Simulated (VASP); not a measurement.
# Au (Gold) with LDA: from relaxation to properties, part 2 of 5

What structure and properties does LDA give Au (Gold), and how near are they to the measured ones? Left out of this account: 1 further run (phonons: it ended without a result to show). The start is a cell from a database of measured crystal structures.

VASP 6.6.1, plane waves and PAW; the level of theory is named at each step.

Still holding for the runs below: This run has no spin polarisation. Its electron count is odd, so without a moment it is a metal by construction.

So far. Step 2 (Relaxing cell and atoms (LDA)): It ends with forces that vanish by symmetry and a pressure of 0.00 GPa. The volume lies -1.0 % from that of the database's start, which holds the thermal and zero-point expansion of its experiment. Step 3 (Single point with fields (LDA)): In this run the pressure is -0.02 GPa, small enough to go on.

The database entry behind the starting cell differs from later determinations by our own check (about 0.15 % short), so it need not match the best structure at ambient conditions.

## 4. Bands along the symmetry lines (LDA)

Level of this step: LDA; plane waves and PAW (Au) (VASP).

Levels along the symmetry lines show where the bands peak and cross; KPOINTS_OPT computes them in the converged potential.

INCAR

```
SYSTEM = Au
PREC = Accurate
ENCUT = 400
EDIFF = 1E-06
NELM = 100
ISMEAR = 1
SIGMA = 0.2
LREAL = .FALSE.
ALGO = Normal
GGA = CA
NBANDS = 16
LASPH = .TRUE.
LORBIT = 11
LWAVE = .FALSE.
LCHARG = .FALSE.
KPAR = 2
```

POSCAR

```
Au
1.0
    0.0000000000      2.0295231611      2.0295231611
    2.0295231611      0.0000000000      2.0295231611
    2.0295231611      2.0295231611      0.0000000000
Au
1
Direct
    0.0000000000      0.0000000000      0.0000000000
```

KPOINTS

```
Automatic mesh
0
Gamma
8 8 8
0 0 0
```

KPOINTS_OPT

```
Line mode
16
Line-mode
Reciprocal
  0.00000000   0.00000000   0.00000000 GAMMA
  0.50000000   0.00000000   0.50000000 X

  0.50000000   0.00000000   0.50000000 X
  0.50000000   0.25000000   0.75000000 W

  0.50000000   0.25000000   0.75000000 W
  0.37500000   0.37500000   0.75000000 K

  0.37500000   0.37500000   0.75000000 K
  0.00000000   0.00000000   0.00000000 GAMMA

  0.00000000   0.00000000   0.00000000 GAMMA
  0.50000000   0.50000000   0.50000000 L

  0.50000000   0.50000000   0.50000000 L
  0.62500000   0.25000000   0.62500000 U

  0.62500000   0.25000000   0.62500000 U
  0.50000000   0.25000000   0.75000000 W

  0.50000000   0.25000000   0.75000000 W
  0.50000000   0.50000000   0.50000000 L

  0.50000000   0.50000000   0.50000000 L
  0.37500000   0.37500000   0.75000000 K

  0.62500000   0.25000000   0.62500000 U
  0.50000000   0.00000000   0.50000000 X
```

PAW data sets: Au (LDA family, release 64).

Run with:

```bash
> mpirun -np 2 vasp_std
```

Log:

```text
[... set-up lines as in an earlier step ...]
 entering main loop
       N       E                     dE             d eps       ncg     rms          rms(c)
DAV:   1     0.440011324035E+02    0.44001E+02   -0.43582E+03   984   0.489E+02
DAV:   2    -0.405684934149E+01   -0.48058E+02   -0.45817E+02  1288   0.149E+02
DAV:   3    -0.472186028357E+01   -0.66501E+00   -0.66329E+00  1136   0.156E+01
DAV:   4    -0.472411684336E+01   -0.22566E-02   -0.22565E-02  1192   0.104E+00
DAV:   5    -0.472413161830E+01   -0.14775E-04   -0.14775E-04  1176   0.753E-02    0.103E+01
DAV:   6    -0.442949662473E+01    0.29463E+00   -0.68055E-01  1208   0.531E+00    0.635E+00
DAV:   7    -0.440656496930E+01    0.22932E-01   -0.57892E-02  1272   0.153E+00    0.294E+00
DAV:   8    -0.440320837675E+01    0.33566E-02   -0.16086E-03  1088   0.312E-01    0.274E-01
DAV:   9    -0.440320604387E+01    0.23329E-05   -0.12481E-05  1248   0.211E-02    0.294E-02
DAV:  10    -0.440320553691E+01    0.50696E-06   -0.10564E-06  1048   0.517E-03
   1 F= -.44032055E+01 E0= -.44031964E+01  d E =-.274228E-04
 Start KPOINTS_OPT (optional k-point list driver)
k-point batch [1-29\160]
       N       E                     dE             ncg
DAV:   1     0.292289464195E+04   -0.70341E+04      960
DAV:   2     0.164311252902E+04   -0.12798E+04     1232
DAV:   3     0.162459945841E+04   -0.18513E+02     1232
DAV:   4     0.162452659094E+04   -0.72867E-01     1176
DAV:   5     0.162452604975E+04   -0.54120E-03     1256
DAV:   6     0.162452604512E+04   -0.46324E-05     1160
DAV:   7     0.162452604506E+04   -0.52705E-07     1008
[...]
k-point batch [146-160\160]
       N       E                     dE             ncg
DAV:   1     0.754111750444E+04   -0.53110E+04      504
DAV:   2     0.687190229415E+04   -0.66922E+03      656
DAV:   3     0.686240434016E+04   -0.94980E+01      696
DAV:   4     0.686237080246E+04   -0.33538E-01      624
DAV:   5     0.686237054933E+04   -0.25313E-03      704
DAV:   6     0.686237054708E+04   -0.22487E-05      616
DAV:   7     0.686237054706E+04   -0.18698E-07      600
```

Run time: 5 s. Hardware: 2 MPI ranks of Intel Xeon 6975P-C (Granite Rapids), shared host; peak memory 0.22 GiB.

OUTCAR, selected parts (step 4):

```text
The static configuration has the point symmetry O_h .

 Found     29 irreducible k-points:

   k-points           NKPTS =     29   k-points in BZ     NKDIM =     29   number of bands    NBANDS=     16

   NELECT =      11.0000    total number of electrons

 E-fermi :   9.5849

 k-point     1 :       0.0000    0.0000    0.0000
  band No.  band energies     occupation
    ...
      2       4.8066      2.00000
      3       4.8066      2.00000
      4       4.8066      2.00000
      5       6.3996      2.00000
      6       6.3996      2.00000
      7      24.0693      0.00000
      8      28.1359      0.00000
      9      28.1359      0.00000
     10      28.1359      0.00000
     11      33.2252      0.00000
    ...

 k-point     4 :       0.3750    0.0000    0.0000
  band No.  band energies     occupation
    ...
      2       4.8913      2.00000
      3       4.8913      2.00000
      4       6.3197      2.00000
      5       7.2696      2.00000
      6       7.2696      2.00000
      7      15.9710      0.00000
      8      24.0654      0.00000
      9      27.8415      0.00000
     10      27.8415      0.00000
     11      33.8369      0.00000
    ...

  Total       -0.0018736     -0.0018736     -0.0018736      0.0000000      0.0000000     -0.0000000
  in kB       -0.1795441     -0.1795441     -0.1795441      0.0000000      0.0000000     -0.0000000
  external PRESSURE =      -0.1795441 kB  Pullay stress =       0.0000000 kB

 POSITION                                       TOTAL-FORCE (eV/Angst)
 -----------------------------------------------------------------------------------
      0.00000      0.00000      0.00000        -0.000000      0.000000     -0.000000
 -----------------------------------------------------------------------------------
    total drift:                                0.000000      0.000000      0.000000

  FREE ENERGIE OF THE ION-ELECTRON SYSTEM (eV)
  ---------------------------------------------------
  free  energy   TOTEN  =        -4.4032055369 eV

  energy  without entropy=       -4.4031781141  energy(sigma->0) =       -4.40319640

[... 12 parts as in an earlier step ...]

[... 1 further part left out ...]
```

Spin-orbit coupling is off here; with elements this heavy it splits and shifts levels by tenths of an eV or more.

This step gave:

```
bands    : 16
pressure : -0.01795 GPa
```

The electronic bands at the labelled points (eV, zero at the Fermi level; # counts the bands kept):

```
    point     #2     #3     #4     #5     #6     #7     #8
        Γ  -4.78  -4.78  -4.78  -3.19  -3.19  14.48  18.55
        X  -6.92  -1.98  -1.60  -1.60   0.93   5.93  10.00
        W  -5.27  -5.27  -3.36  -1.60   4.80   6.36   6.36
        K  -5.97  -3.91  -2.89  -2.07   3.89   4.72   7.57
        Γ  -4.78  -4.78  -4.78  -3.19  -3.19  14.48  18.55
        L  -4.81  -4.81  -1.94  -1.94  -1.07   3.19  13.94
        U  -5.97  -3.91  -2.89  -2.07   3.89   4.72   7.57
        W  -5.27  -5.27  -3.36  -1.60   4.80   6.36   6.36
        L  -4.81  -4.81  -1.94  -1.94  -1.07   3.19  13.94
        K  -5.97  -3.91  -2.89  -2.07   3.89   4.72   7.57
jump to U  -5.97  -3.91  -2.89  -2.07   3.89   4.72   7.57
        X  -6.92  -1.98  -1.60  -1.60   0.93   5.93  10.00
```

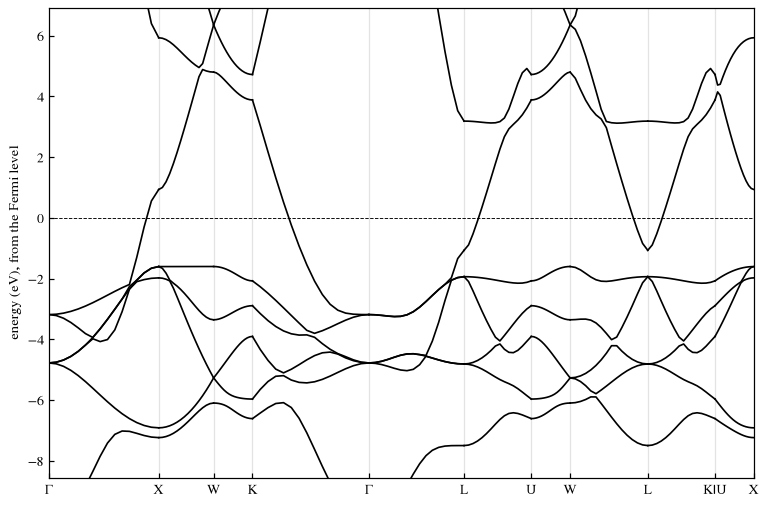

Electronic bands along the path.

There is no gap at this level.

## 5. Total and projected DOS (LDA)

Here the states are counted by energy and projected on the atoms. The mesh is finer than in the run before.

INCAR, as its differences from that of step 4:

```diff
@@ -5,3 +5,3 @@
 NELM = 100
-ISMEAR = 1
+ISMEAR = -5
 SIGMA = 0.2
@@ -16 +16,2 @@
 KPAR = 2
+NEDOS = 2001
```

POSCAR is that of step 4.

KPOINTS

```
Automatic mesh
0
Gamma
12 12 12
0 0 0
```

Run with:

```bash
> mpirun -np 2 vasp_std
```

Log:

```text
[... set-up lines as in an earlier step ...]
 entering main loop
       N       E                     dE             d eps       ncg     rms          rms(c)
DAV:   1     0.437208123246E+02    0.43721E+02   -0.43920E+03  2440   0.484E+02
DAV:   2    -0.409824669351E+01   -0.47819E+02   -0.45137E+02  3112   0.145E+02
DAV:   3    -0.477179725448E+01   -0.67355E+00   -0.67308E+00  2920   0.162E+01
DAV:   4    -0.477410931252E+01   -0.23121E-02   -0.23120E-02  2960   0.106E+00
DAV:   5    -0.477412444503E+01   -0.15133E-04   -0.15133E-04  2928   0.771E-02    0.102E+01
DAV:   6    -0.447206654299E+01    0.30206E+00   -0.69656E-01  3024   0.539E+00    0.626E+00
DAV:   7    -0.444874315324E+01    0.23323E-01   -0.59805E-02  3240   0.157E+00    0.293E+00
DAV:   8    -0.444530912249E+01    0.34340E-02   -0.17919E-03  2680   0.330E-01    0.298E-01
DAV:   9    -0.444530134823E+01    0.77743E-05   -0.12277E-05  3056   0.236E-02    0.202E-02
DAV:  10    -0.444530182997E+01   -0.48174E-06   -0.88835E-07  2680   0.516E-03
   1 F= -.44453018E+01 E0= -.44453018E+01  d E =0.000000E+00
 -----------------------------------------------------------------------------
|                                                                             |
|           W    W    AA    RRRRR   N    N  II  N    N   GGGG   !!!           |
|           W    W   A  A   R    R  NN   N  II  NN   N  G    G  !!!           |
|           W    W  A    A  R    R  N N  N  II  N N  N  G       !!!           |
|           W WW W  AAAAAA  RRRRR   N  N N  II  N  N N  G  GGG   !            |
|           WW  WW  A    A  R   R   N   NN  II  N   NN  G    G                |
|           W    W  A    A  R    R  N    N  II  N    N   GGGG   !!!           |
|                                                                             |
|     Tetrahedron method does not include variations of the Fermi             |
|     occupations, so forces and stress will be inaccurate. We suggest        |
|     using a different smearing scheme ISMEAR = 1 or 2 for metals in         |
|     relaxations.                                                            |
|                                                                             |
 -----------------------------------------------------------------------------
```

It took 3.2 s on 2 MPI ranks; peak memory 0.23 GiB.

OUTCAR, selected parts (step 5):

```text
   k-points           NKPTS =     72   k-points in BZ     NKDIM =     72   number of bands    NBANDS=     16

   NELECT =      11.0000    total number of electrons

 E-fermi :   9.6689

 k-point     1 :       0.0000    0.0000    0.0000
  band No.  band energies     occupation
    ...
      2       4.7958      2.00000
      3       4.7958      2.00000
      4       4.7958      2.00000
      5       6.3870      2.00000
      6       6.3870      2.00000
      7      24.0705      0.00000
      8      28.1354      0.00000
      9      28.1354      0.00000
     10      28.1354      0.00000
     11      33.2270      0.00000
    ...

  Total       -0.1185107     -0.1185107     -0.1185107      0.0000000      0.0000000     -0.0000000
  in kB      -11.3568054    -11.3568054    -11.3568054      0.0000000      0.0000000     -0.0000000
  external PRESSURE =     -11.3568054 kB  Pullay stress =       0.0000000 kB

  FREE ENERGIE OF THE ION-ELECTRON SYSTEM (eV)
  ---------------------------------------------------
  free  energy   TOTEN  =        -4.4453018300 eV

  energy  without entropy=       -4.4453018300  energy(sigma->0) =       -4.44530183

[... 7 parts as in an earlier step ...]

[... 10 further parts left out ...]
```

With tetrahedra the forces and stress of a metal are not exact derivatives of the energy.

Numbers from this step:

- irreducible k-points: 72
- free energy (TOTEN): -4.445 eV
- Fermi energy: 9.669 eV
- pressure: -1.136 GPa
- DOS at the Fermi level: 0.2797 states/eV/cell

The density of states has structure finer than the step of the table below, so its rows give means over 2 eV, whole bins alone (the curve runs from -12.0 to 7.93 eV). Peaks (eV: height): total -6.7: 1.85, -4.5: 3.76, -3.4: 2.21, -2.1: 2.91; Au d -6.6: 1.32, -4.5: 3.20, -3.4: 1.97, -2.1: 2.79; Au p -5.6: 0.0763, -4.5: 0.124, -3.9: 0.0963, 5.1: 0.117; Au s -7.1: 0.222, -4.5: 0.0463, 3.6: 0.137, 5.6: 0.125.

States under -12.0 eV and over 7.9 eV are left out. The density of states by energy, zero at the Fermi level; means over each step; values in states/eV/cell:

```csv
energy (eV),total,Au d,Au p,Au s
-10,0.0328,3.9e-4,0.00102,0.0189
-8,0.371,0.136,0.0168,0.114
-6,1.64,1.26,0.0555,0.0723
-4,2.03,1.73,0.0701,0.0290
-2,1.26,1.16,0.0239,0.0194
0,0.286,0.144,0.0495,0.0404
2,0.274,0.0879,0.0566,0.0663
4,0.280,0.0683,0.0563,0.0882
6,0.348,0.0601,0.0944,0.0955
```

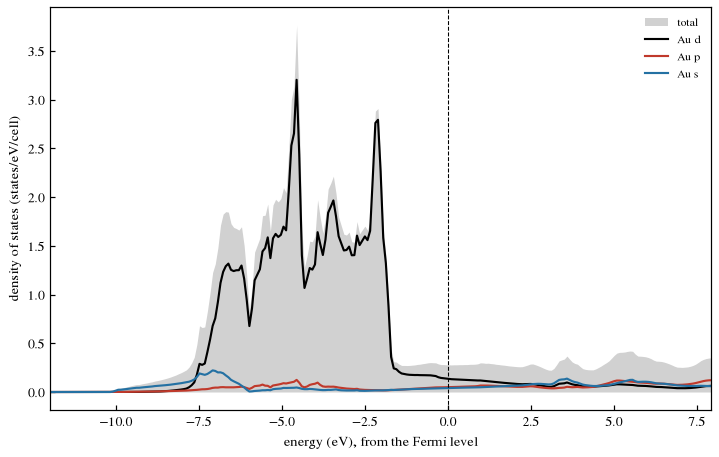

Density of states, plotted against energy.

The finer mesh and the other smearing move the Fermi level by +0.08 eV from the 8×8×8 run, one measure of the sampling error in the zero of the bands above. Of the states within 0.3 eV of the Fermi level, the largest shares in the PAW spheres are Au d 49 %, Au p 18 % and Au s 15 %. The rest lies in smaller channels or between the spheres.

## 6. Volume scan with LDA, volume scale 0.94

An equation of state needs energies on both sides of the minimum, all on one mesh and cutoff.

INCAR

```
SYSTEM = Au
PREC = Accurate
ENCUT = 400
EDIFF = 1E-06
NELM = 100
ISMEAR = 1
SIGMA = 0.2
LREAL = .FALSE.
ALGO = Normal
GGA = CA
NBANDS = 11
LASPH = .TRUE.
LORBIT = 11
LWAVE = .FALSE.
LCHARG = .FALSE.
KPAR = 2
ISIF = 2
```

POSCAR

```
Au
1.0
    0.0000000000      1.9880926959      1.9880926959
    1.9880926959      0.0000000000      1.9880926959
    1.9880926959      1.9880926959      0.0000000000
Au
1
Direct
    0.0000000000      0.0000000000      0.0000000000
```

KPOINTS

```
Automatic mesh
0
Gamma
8 8 8
0 0 0
```

Run with:

```bash
> mpirun -np 2 vasp_std
```

Log:

```text
[... set-up lines as in an earlier step ...]
 entering main loop
       N       E                     dE             d eps       ncg     rms          rms(c)
DAV:   1     0.366462662000E+02    0.36646E+02   -0.48884E+03   694   0.697E+02
DAV:   2    -0.423908355722E+01   -0.40885E+02   -0.38658E+02   716   0.169E+02
DAV:   3    -0.467678785109E+01   -0.43770E+00   -0.43404E+00   745   0.169E+01
DAV:   4    -0.467826325177E+01   -0.14754E-02   -0.14753E-02   698   0.111E+00
DAV:   5    -0.467827382020E+01   -0.10568E-04   -0.10569E-04   740   0.870E-02    0.125E+01
DAV:   6    -0.439224611854E+01    0.28603E+00   -0.75370E-01   665   0.745E+00    0.760E+00
DAV:   7    -0.436487310017E+01    0.27373E-01   -0.80111E-02   713   0.236E+00    0.310E+00
DAV:   8    -0.436124524318E+01    0.36279E-02   -0.25040E-03   677   0.523E-01    0.226E-01
DAV:   9    -0.436124820184E+01   -0.29587E-05   -0.26219E-05   725   0.436E-02    0.192E-02
DAV:  10    -0.436124841197E+01   -0.21013E-06   -0.12234E-06   597   0.788E-03
   1 F= -.43612484E+01 E0= -.43612105E+01  d E =-.113643E-03
```

The job ended after 1.4 s (2 MPI ranks; peak memory 0.2 GiB).

Parts of OUTCAR (step 6):

```text
   ENCUT  =  400.0 eV  29.40 Ry    5.42 a.u.   4.58  4.58  4.58*2*pi/ulx,y,z

   NELECT =      11.0000    total number of electrons

 E-fermi :  10.7590

 k-point     1 :       0.0000    0.0000    0.0000
  band No.  band energies     occupation
    ...
      2       5.5561      2.00000
      3       5.5561      2.00000
      4       5.5561      2.00000
      5       7.3306      2.00000
      6       7.3306      2.00000
      7      25.0533      0.00000
      8      29.4818      0.00000
      9      29.4818      0.00000
     10      29.4818      0.00000
     11      34.7785      0.00000

  Total        1.3808585      1.3808585      1.3808585      0.0000000      0.0000000     -0.0000000
  in kB      140.7731643    140.7731643    140.7731643      0.0000000      0.0000000     -0.0000000
  external PRESSURE =     140.7731643 kB  Pullay stress =       0.0000000 kB

 POSITION                                       TOTAL-FORCE (eV/Angst)
 -----------------------------------------------------------------------------------
      0.00000      0.00000      0.00000        -0.000000      0.000000      0.000000
 -----------------------------------------------------------------------------------
    total drift:                               -0.000000     -0.000000     -0.000000

  FREE ENERGIE OF THE ION-ELECTRON SYSTEM (eV)
  ---------------------------------------------------
  free  energy   TOTEN  =        -4.3612484120 eV

  energy  without entropy=       -4.3611347686  energy(sigma->0) =       -4.36121053

[... 4 parts as in an earlier step ...]

[... 12 further parts left out ...]
```

The scan keeps the cell's shape and the fractional positions fixed.

This step gave:

| Quantity | Value |
| --- | --- |
| bands | 11 |
| irreducible k-points | 29 |
| free energy (TOTEN) | -4.361 eV |
| Fermi energy | 10.76 eV |
| pressure | 14.08 GPa |

The pressure here is 14.08 GPa.

## 7. Volume scan with LDA, volume scale 0.96

INCAR is that of step 6.

POSCAR

```
Au
1.0
    0.0000000000      2.0020938100      2.0020938100
    2.0020938100      0.0000000000      2.0020938100
    2.0020938100      2.0020938100      0.0000000000
Au
1
Direct
    0.0000000000      0.0000000000      0.0000000000
```

KPOINTS is that of step 6.

Run with:

```bash
> mpirun -np 2 vasp_std
```

Log:

```text
[... set-up lines as in an earlier step ...]
 entering main loop
       N       E                     dE             d eps       ncg     rms          rms(c)
DAV:   1     0.336821487932E+02    0.33682E+02   -0.48132E+03   750   0.708E+02
DAV:   2    -0.433101980622E+01   -0.38013E+02   -0.36402E+02   740   0.161E+02
DAV:   3    -0.470258678630E+01   -0.37157E+00   -0.37136E+00   724   0.157E+01
DAV:   4    -0.470377638663E+01   -0.11896E-02   -0.11895E-02   707   0.102E+00
DAV:   5    -0.470378463955E+01   -0.82529E-05   -0.82529E-05   725   0.801E-02    0.118E+01
DAV:   6    -0.441472806141E+01    0.28906E+00   -0.78501E-01   659   0.754E+00    0.715E+00
DAV:   7    -0.438878819139E+01    0.25940E-01   -0.77299E-02   716   0.230E+00    0.304E+00
DAV:   8    -0.438525074078E+01    0.35375E-02   -0.22562E-03   692   0.499E-01    0.236E-01
DAV:   9    -0.438525313341E+01   -0.23926E-05   -0.17120E-05   716   0.347E-02    0.173E-02
DAV:  10    -0.438525341571E+01   -0.28230E-06   -0.10841E-06   602   0.749E-03
   1 F= -.43852534E+01 E0= -.43852642E+01  d E =0.322468E-04
```

It took 1.4 s on 2 MPI ranks; peak memory 0.2 GiB; 1.8 s of CPU time.

From OUTCAR (step 7):

```text
   ENCUT  =  400.0 eV  29.40 Ry    5.42 a.u.   4.62  4.62  4.62*2*pi/ulx,y,z

   NELECT =      11.0000    total number of electrons

 E-fermi :  10.3504

 k-point     1 :       0.0000    0.0000    0.0000
  band No.  band energies     occupation
    ...
      2       5.2964      2.00000
      3       5.2964      2.00000
      4       5.2964      2.00000
      5       7.0071      2.00000
      6       7.0071      2.00000
      7      24.7152      0.00000
      8      29.0201      0.00000
      9      29.0201      0.00000
     10      29.0201      0.00000
     11      34.2446      0.00000

  Total        0.8767627      0.8767627      0.8767627      0.0000000     -0.0000000     -0.0000000
  in kB       87.5204167     87.5204167     87.5204167      0.0000000     -0.0000000     -0.0000000
  external PRESSURE =      87.5204167 kB  Pullay stress =       0.0000000 kB

 POSITION                                       TOTAL-FORCE (eV/Angst)
 -----------------------------------------------------------------------------------
      0.00000      0.00000      0.00000         0.000000      0.000000      0.000000
 -----------------------------------------------------------------------------------
    total drift:                                0.000000     -0.000000     -0.000000

  FREE ENERGIE OF THE ION-ELECTRON SYSTEM (eV)
  ---------------------------------------------------
  free  energy   TOTEN  =        -4.3852534157 eV

  energy  without entropy=       -4.3852856625  energy(sigma->0) =       -4.38526416

[... 5 parts as in an earlier step ...]

[... 11 further parts left out ...]
```

This step gave:

```
free energy (TOTEN) : -4.385 eV
Fermi energy        : 10.35 eV
pressure            : 8.752 GPa
```

The pressure falls from 14.08 to 8.75 GPa.

The run ends at a pressure of 8.75 GPa.

(Continued in part 3 of 5.)

[Lines on the potential files, build, host, timing and source positions are cut from VASP's logs without a mark.]

[Logs are printed without paths, hosts, clocks, repeated set-up lines and the standing remarks that a program may print on its own settings, such as how far it seeks lower states.]

[Hosts, paths, dates, database ids (printed as entryN), source tags and the programs' standing remarks are cut or masked in the printed files.]

[A measured line is paired with the nearest computed mode of its activity, which favours agreement.]

[In band tables of VASP the shares of atoms and orbitals are scaled to a sum of 1 inside the atoms' spheres.]
